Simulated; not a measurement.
# Quasi-harmonic thermodynamics of BeTe (F-43m), part 2 of 3

Wanted: α(T), C_P(T) and B(T) of BeTe in the quasi-harmonic approximation.

Experimental results on record:
- bulk modulus 67 GPa near room temperature (given in “High-Throughput Prediction of Finite-Temperature Properties using the Quasi-Harmonic Approximation”, 2016, arXiv:1603.06924)

DFT RPBE, scalar-relativistic, plane waves, PAW.

So far. Step 2 (Probe on a coarse mesh): The start is under 6.0 GPa at this level and looks like an insulator or semiconductor on this mesh. Step 5 (Tight relaxation): The residual pressure is -0.0048 GPa, small enough for phonons. The relaxed cell has a = 5.717 Å (conventional setting).

The database entry behind the starting cell differs from later determinations by our own check (an axis about 1.5 % short against later determinations), so it need not match the best structure at ambient conditions.

### Step 7. Phonons on strained cells, q-mesh 2×2×2

The study relaxes the crystal at several strains, solves the phonons on some of them and minimises the free energy at each temperature (static energy, vibrations, the electrons in a metal, and PV under a set pressure); the q-mesh sets how far the force constants reach.

Input file input.yaml:

```yaml
crystal:
  lattice:
    - [0.0, 2.8584041498, 2.8584041498]
    - [2.8584041498, 0.0, 2.8584041498]
    - [2.8584041498, 2.8584041498, 0.0]
  atoms:
    - { symbol: Be, position: [0.0, 0.0, 0.0] }
    - { symbol: Te, position: [0.25, 0.25, 0.25] }
kpoints:
  mp_grid: { grid: [8, 8, 8] }
hamiltonian:
  xc: rpbe
scf:
  occupations: { method: fixed }
output:
  eigenvalues: true
phonons:
  method: dfpt
  qmesh: [2, 2, 2]
  temperatures: { t_max: 800.0, t_step: 50 }
  thermal_expansion: {}
```

On the command line:

```bash
> dft run input.yaml --threads 2 --pin off --max-ram 5120MiB --backend cpu --events-out ev --progress --plain --runs-dir out
```

Numbers of over 12 decimals in the logs are rounded to 6 here.

Output:

```text
Warning: phonons: the dynamical matrix that this run interpolates holds no multipole term above the dipole-dipole one, and a site of this crystal is no centre of inversion, so its interpolated transverse optical and acoustic branches and sound speeds can stay off near Gamma, and the density of states and the thermodynamics with them. What a run solves at a wave vector of phonons.qpoints, Gamma apart, where the deck admits one, is free of this, and under fd what a larger phonons.supercell samples
[...]
Crystal: 2 atoms, lattice volume = 46.709 Å³
Basis set: ecut = 487.2 eV, 1139 PW (Γ), exchange–correlation on 60×60×60 points (8 copies of the dense FFT grid, shifted against one another)
Bands: 13, of which v1, the nominal top of the filled ones, is band 9 counted from 1 (8 counted from 0)
Symmetry: 24 space group operations
[...]
k-points: 29 of 512 (time reversal used)
[...]
SCF iter   1: F=—  HF=-7083.247678 eV  |F-HF|=—  |Δ(HF+E_count)|=         —  Δρ=1.51e-3  dr2=9.56e-4  ethr=1.77e-3  ⟨swp⟩=5.6  Hψ=2057  notcnv=0  defer=41
[...]
SCF iter   8: F=-7083.247991 eV  HF=-7083.247991 eV  |F-HF|=9.09e-13  |Δ(HF+E_count)|=  2.36e-10  Δρ=7.21e-8  dr2=4.62e-12  ethr=1.00e-12  ⟨swp⟩=7.0  Hψ=2412  notcnv=0
SCF 1 converged in 8 iterations: F = -7083.247991 eV  dr2 = 4.62e-12
[...]
relax step   1: F+E_penalty+E_count = -7083.24799083 eV  Δ(F+E_penalty+E_count) = +0.000e0 eV  max|allowed force component| = 1.388e-16 eV/Å  Δτ_max = 0.0000 Å  (8 SCF iters, accepted)
SCF converged after 8 iterations
Free energy (F): -7083.247991 eV
[...]
Internal energy: -7083.247991 eV  (E = F + TS)
E sigma→0 (E₀):  -7083.247991 eV
Fermi energy:    6.910883 eV
[...]
--- Stress (GPa, compression-positive) ---
       -0.005764      -0.000000      -0.000000
       -0.000000      -0.005764       0.000000
       -0.000000       0.000000      -0.005764
  P = ⅓ Tr σ = -0.0058 GPa (-0.058 kbar)
--- Band table (eV; the first three rows and the last of 29) ---
  k-point 0: bands = [... 5 lower, -5.0755, 6.9109, 6.9109, 6.9109, 10.5104, 10.5991, 10.5991, 10.5991]
  k-point 1: bands = [... 5 lower, -4.9376, 5.6650, 6.6958, 6.6958, 10.4298, 10.9214, 10.9214, 11.8450]
  k-point 2: bands = [... 5 lower, -4.5594, 3.7625, 6.2878, 6.2878, 10.1882, 11.4359, 11.4359, 13.7993]
  k-point 28: bands = [... 5 lower, -3.3638, 2.5145, 3.4789, 3.9426, 12.2815, 12.4484, 12.5974, 12.9419]
── thermal expansion: 3 new cells, 3 in all ──
thermal expansion: relaxation of cell 2
thermal expansion: relaxation of cell 3
── thermal expansion: 2 new cells, 5 in all ──
thermal expansion: relaxation of cell 4
thermal expansion: lower-state search of cell 4
thermal expansion: phonons of cell 4
thermal expansion: relaxation of cell 5
thermal expansion: phonons of cell 5
── thermal expansion: 5 new cells, 10 in all ──
thermal expansion: relaxation of cell 6
thermal expansion: relaxation of cell 7
thermal expansion: relaxation of cell 8
thermal expansion: relaxation of cell 9
thermal expansion: relaxation of cell 10
thermal expansion: phonons of cell 6
thermal expansion: phonons of cell 7
WARN: thermal expansion: narrow_supercell: the supercell is narrow for a crystal that has a band gap and may be polar, so the expansion can be far off: type phonons.supercell or phonons.qmesh [3, 3, 3] or more in a new run
--- Relaxed structure (1 steps of the walk, 1 accepted, 0 SCFs on fresh bases) ---
  F+E_penalty+E_count = -7083.24799083 eV   max|allowed force component| = 1.388e-16 eV/Å
  atoms:
    - { symbol: Be, position: [0.0, 0.0, 0.0] }
    - { symbol: Te, position: [0.25, 0.25, 0.25] }
--- Thermal expansion: 10 cells in 3 rounds, 0 GPa ---
  no lower state was reached at cell 4
  without vibrations: a 4.04225, b 4.04225, c 4.04225 Å, V 46.7039 Å³, B 52.65 GPa
  at 0 K: a 4.05370, b 4.05370, c 4.05370 Å, V 47.1019 Å³, B 51.51 GPa
  zero-point expansion: a +0.283, b +0.283, c +0.283, V +0.852 %
      T/K        a/Å        b/Å        c/Å       V/Å³ | expansion of a, b, c, V (1e-6/K)   | that of V in the mean from 25 °C | C_P, C_V (J/mol K of the cell) | B_T, B_S (GPa)
     0.00    4.05370    4.05370    4.05370    47.1019 |    0.00    0.00    0.00    0.00 |   12.52 |     0.000     0.000 |    51.51    51.51
   100.00    4.05405    4.05405    4.05405    47.1141 |    2.35    2.35    2.35    7.05 |   17.53 |    22.740    22.733 |    51.36    51.37
   200.00    4.05581    4.05581    4.05581    47.1755 |    6.17    6.17    6.17   18.52 |   22.16 |    35.566    35.467 |    50.84    50.99
   298.15    4.05875    4.05875    4.05875    47.2784 |    8.37    8.37    8.37   25.12 |       - |    42.183    41.914 |    50.17    50.49
   350.00    4.06059    4.06059    4.06059    47.3427 |    9.08    9.08    9.08   27.23 |   26.25 |    44.180    43.812 |    49.78    50.20
   450.00    4.06448    4.06448    4.06448    47.4788 |    9.99    9.99    9.99   29.96 |   27.92 |    46.593    46.026 |    49.02    49.62
   550.00    4.06867    4.06867    4.06867    47.6258 |   10.59   10.59   10.59   31.77 |   29.18 |    48.015    47.247 |    48.24    49.02
   650.00    4.07308    4.07308    4.07308    47.7808 |   11.05   11.05   11.05   33.15 |   30.20 |    48.955    47.981 |    47.45    48.41
   750.00    4.07766    4.07766    4.07766    47.9422 |   11.43   11.43   11.43   34.30 |   31.08 |    49.641    48.452 |    46.64    47.78
   800.00    4.08001    4.08001    4.08001    48.0252 |   11.61   11.61   11.61   34.83 |   31.48 |    49.925    48.627 |    46.23    47.47
  the static fit leaves 0.000 meV an atom of the energies and, of the stresses, 0.000 GPa of each cell's largest along a strain (root mean squares over the cells), whose Pulay part it has at -0.006 GPa
  vibrations' free energy: its fit passes through its cells
  the electrons' free energy at temperature is not in it: every band gap is over 0.83 eV
  free energies summed between the sampled wave vectors
  estimated error of the fitted expansion in any direction: up to 0.037e-6/K, at 800 K, with few degrees of freedom (an estimate, not a bound: it was exceeded on models of known expansion)
  by sums over the sampled wave vectors an expansion of the volume parts by up to 3.20e-6/K
  by a static energy of one degree less an expansion of the volume parts by up to 0.02e-6/K
  band gaps on the cells' k-points are 2.120 to 2.321 eV
  narrow_supercell: the supercell is narrow for a crystal that has a band gap and may be polar, so the expansion can be far off: type phonons.supercell or phonons.qmesh [3, 3, 3] or more in a new run
```

Run time: 2.7 min. Hardware: 2 threads of Arm Neoverse V2, shared host; peak memory 0.7 GiB; 5.2 min of CPU time.

This step gave:

```
pressure                                         : -0.005764 GPa
volume expansion coefficient at 298 K            : 25.12 1e-6/K
C_P at 298 K                                     : 21.09 J/mol-atom/K
entropy at 298 K                                 : 27.63 J/mol-atom/K
isothermal bulk modulus at 298 K                 : 50.17 GPa
Grüneisen parameter at 298 K                     : 0.8562
volume at 298 K                                  : 23.64 Å³/atom
principal linear expansion coefficients at 298 K : 8.375, 8.375, 8.375 1e-6/K
```

Strained cells of the study; zero-point energy where phonons were solved; the pressures are stresses at a fixed cutoff and can carry an offset from the finite basis. Expansion cells, by row:

| cell | \|a\| (Å) | \|b\| (Å) | \|c\| (Å) | V (Å³/atom) | E - E_lowest (meV/atom) | pressure, compression positive (GPa) | gap (eV) | zero-point energy (meV/atom) |
| --- | --- | --- | --- | --- | --- | --- | --- | --- |
| 1 | 4.042 | 4.042 | 4.042 | 23.35 | 0 | -0.012 | 2.193 | - |
| 2 | 4.075 | 4.075 | 4.075 | 23.92 | 2.176 | -1.21 | 2.249 | - |
| 3 | 4.01 | 4.01 | 4.01 | 22.8 | 2.206 | 1.308 | 2.135 | - |
| 4 | 4.043 | 4.043 | 4.043 | 23.36 | 0 | -0.016 | 2.193 | 50.54 |
| 5 | 4.063 | 4.063 | 4.063 | 23.71 | 0.871 | -0.78 | 2.229 | 49.58 |
| 6 | 4.076 | 4.076 | 4.076 | 23.95 | 2.401 | -1.269 | 2.252 | 48.93 |
| 7 | 4.093 | 4.093 | 4.093 | 24.25 | 5.332 | -1.848 | 2.28 | 48.13 |
| 8 | 4.002 | 4.002 | 4.002 | 22.67 | 3.46 | 1.655 | 2.12 | - |
| 9 | 4.022 | 4.022 | 4.022 | 23.01 | 0.844 | 0.795 | 2.157 | - |
| 10 | 4.119 | 4.119 | 4.119 | 24.71 | 11.81 | -2.662 | 2.321 | - |

Quasi-harmonic; a, b, c are the run's own cell vectors. Expansion, by row:

| T (K) | a (Å) | b (Å) | c (Å) | alpha (deg) | beta (deg) | gamma (deg) | cell volume (Å³/cell) | alpha_a (1e-6/K) | alpha_b (1e-6/K) | alpha_c (1e-6/K) | alpha_V (1e-6/K) | C_P (J/mol-atom/K) | C_V (J/mol-atom/K) | S (J/mol-atom/K) | B_T (GPa) | B_S (GPa) | Grueneisen | extrapolation | fit error (1e-6/K) |
| --- | --- | --- | --- | --- | --- | --- | --- | --- | --- | --- | --- | --- | --- | --- | --- | --- | --- | --- | --- |
| 0 | 4.054 | 4.054 | 4.054 | 60 | 60 | 60 | 47.1 | 0 | 0 | 0 | 0 | 0 | 0 | 0 | 51.51 | 51.51 | - | 0 | 0 |
| 50 | 4.054 | 4.054 | 4.054 | 60 | 60 | 60 | 47.1 | 0.77 | 0.77 | 0.77 | 2.32 | 6.614 | 6.614 | 3.592 | 51.48 | 51.48 | 0.257 | 0 | 0 |
| 100 | 4.054 | 4.054 | 4.054 | 60 | 60 | 60 | 47.11 | 2.35 | 2.35 | 2.35 | 7.05 | 11.37 | 11.37 | 9.818 | 51.36 | 51.37 | 0.452 | 0 | 0 |
| 150 | 4.055 | 4.055 | 4.055 | 60 | 60 | 60 | 47.14 | 4.39 | 4.39 | 4.39 | 13.16 | 14.96 | 14.94 | 15.12 | 51.14 | 51.2 | 0.64 | 0 | 0.01 |
| 200 | 4.056 | 4.056 | 4.056 | 60 | 60 | 60 | 47.18 | 6.17 | 6.17 | 6.17 | 18.52 | 17.78 | 17.73 | 19.84 | 50.84 | 50.99 | 0.754 | 0 | 0.01 |
| 250 | 4.057 | 4.057 | 4.057 | 60 | 60 | 60 | 47.22 | 7.48 | 7.48 | 7.48 | 22.43 | 19.77 | 19.68 | 24.03 | 50.51 | 50.74 | 0.819 | 0 | 0.01 |
| 298.1 | 4.059 | 4.059 | 4.059 | 60 | 60 | 60 | 47.28 | 8.37 | 8.37 | 8.37 | 25.12 | 21.09 | 20.96 | 27.63 | 50.17 | 50.49 | 0.856 | 0 | 0.01 |
| 300 | 4.059 | 4.059 | 4.059 | 60 | 60 | 60 | 47.28 | 8.4 | 8.4 | 8.4 | 25.21 | 21.13 | 21 | 27.76 | 50.15 | 50.48 | 0.857 | 0 | 0.01 |
| 350 | 4.061 | 4.061 | 4.061 | 60 | 60 | 60 | 47.34 | 9.08 | 9.08 | 9.08 | 27.23 | 22.09 | 21.91 | 31.1 | 49.78 | 50.2 | 0.882 | 0 | 0.01 |
| 400 | 4.062 | 4.062 | 4.062 | 60 | 60 | 60 | 47.41 | 9.59 | 9.59 | 9.59 | 28.76 | 22.78 | 22.55 | 34.09 | 49.4 | 49.92 | 0.9 | 0 | 0.01 |
| 450 | 4.064 | 4.064 | 4.064 | 60 | 60 | 60 | 47.48 | 9.99 | 9.99 | 9.99 | 29.96 | 23.3 | 23.01 | 36.81 | 49.02 | 49.62 | 0.912 | 0 | 0.01 |
| 500 | 4.067 | 4.067 | 4.067 | 60 | 60 | 60 | 47.55 | 10.31 | 10.31 | 10.31 | 30.94 | 23.69 | 23.36 | 39.28 | 48.63 | 49.33 | 0.922 | 0 | 0.01 |
| 550 | 4.069 | 4.069 | 4.069 | 60 | 60 | 60 | 47.63 | 10.59 | 10.59 | 10.59 | 31.77 | 24.01 | 23.62 | 41.56 | 48.24 | 49.02 | 0.93 | 0 | 0.01 |
| 600 | 4.071 | 4.071 | 4.071 | 60 | 60 | 60 | 47.7 | 10.83 | 10.83 | 10.83 | 32.5 | 24.26 | 23.83 | 43.66 | 47.84 | 48.72 | 0.937 | 0 | 0.01 |
| 650 | 4.073 | 4.073 | 4.073 | 60 | 60 | 60 | 47.78 | 11.05 | 11.05 | 11.05 | 33.15 | 24.48 | 23.99 | 45.61 | 47.45 | 48.41 | 0.943 | 0 | 0.01 |
| 700 | 4.075 | 4.075 | 4.075 | 60 | 60 | 60 | 47.86 | 11.25 | 11.25 | 11.25 | 33.74 | 24.66 | 24.12 | 47.43 | 47.04 | 48.1 | 0.948 | 0 | 0.02 |
| 750 | 4.078 | 4.078 | 4.078 | 60 | 60 | 60 | 47.94 | 11.43 | 11.43 | 11.43 | 34.3 | 24.82 | 24.23 | 49.14 | 46.64 | 47.78 | 0.953 | 0 | 0.03 |
| 800 | 4.08 | 4.08 | 4.08 | 60 | 60 | 60 | 48.03 | 11.61 | 11.61 | 11.61 | 34.83 | 24.96 | 24.31 | 50.74 | 46.23 | 47.47 | 0.958 | 0 | 0.04 |

Table of expansion coefficient by temperature; values in 1e-6/K:

| temperature (K) | volume | principal 1 |
| --- | --- | --- |
| 0 | 0 | 0 |
| 50 | 2.32 | 0.77 |
| 100 | 7.05 | 2.35 |
| 150 | 13.2 | 4.39 |
| 200 | 18.5 | 6.17 |
| 250 | 22.4 | 7.48 |
| 298 | 25.1 | 8.37 |
| 300 | 25.2 | 8.4 |
| 350 | 27.2 | 9.08 |
| 400 | 28.8 | 9.59 |
| 450 | 30.0 | 9.99 |
| 500 | 30.9 | 10.3 |
| 550 | 31.8 | 10.6 |
| 600 | 32.5 | 10.8 |
| 650 | 33.1 | 11.1 |
| 700 | 33.7 | 11.2 |
| 750 | 34.3 | 11.4 |
| 800 | 34.8 | 11.6 |

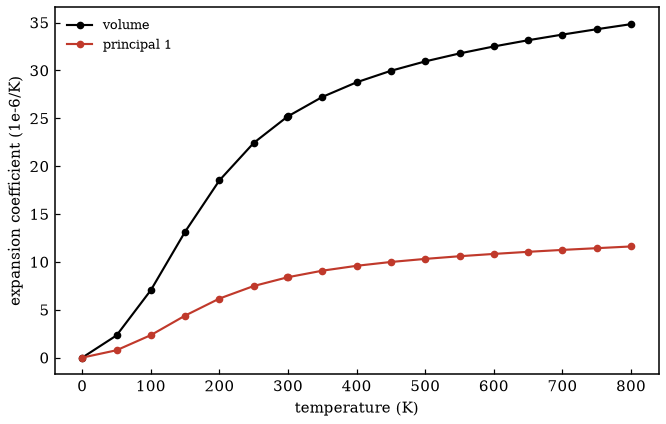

Expansion coefficient, plotted against temperature.

At 298 K the volume expansion is 25.1 × 10⁻⁶/K and B_T is 50.2 GPa. The log warns that this q-mesh is too narrow, so the figure can be far off. The program raised the cutoff to 487.2 eV by itself: with no cutoff typed, the study takes about 1.16 times the default for its relaxations and scales it with the volume for the phonons.

(Part 2 of 3 ends here.)

[Logs are printed without paths, hosts, clocks, repeated set-up lines and the standing remarks that a program may print on its own settings, such as how far it seeks lower states.]

[Hosts, paths, dates, database ids (printed as entryN), source tags and the programs' standing remarks are cut or masked in the printed files.]

[A step with changed settings may run another functional than the one named; its input shows which.]
